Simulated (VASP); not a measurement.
# CdS: electron bands

Hawleyite (CdS) (space group F4̄3m, No. 216); a = 5.833 Å. These bands were taken from an r²SCAN calculation by VASP (a plane-wave cutoff of 350 eV and 6 × 6 × 6 k-points). Dots are the computed points. Zero is the top of the valence band.

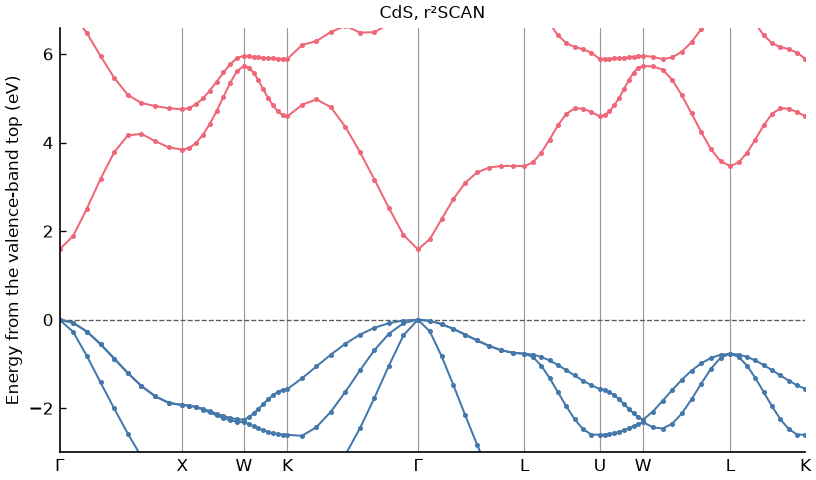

Both band edges lie at Γ on this path. The gap is 1.59 eV and direct on this path, to within 0.01 eV. The run leaves out spin–orbit coupling, which splits some of these bands by up to a few tenths of an eV.

```
point  highest filled (eV)  lowest empty (eV)  difference (eV)
    Γ                 0.00               1.59             1.59
    X                −1.93               3.84             5.77
    W                −2.26               5.73             7.99
    K                −1.57               4.59             6.16
    L                −0.77               3.47             4.24
    U                −1.57               4.59             6.16
```

Measured cost: 37 s on 4 MPI ranks of Intel Xeon 6975P-C (Granite Rapids), shared host (VASP, SCF and bands, r2SCAN, CdS, 2 atoms, k-mesh 6×6×6, cutoff 350 eV).
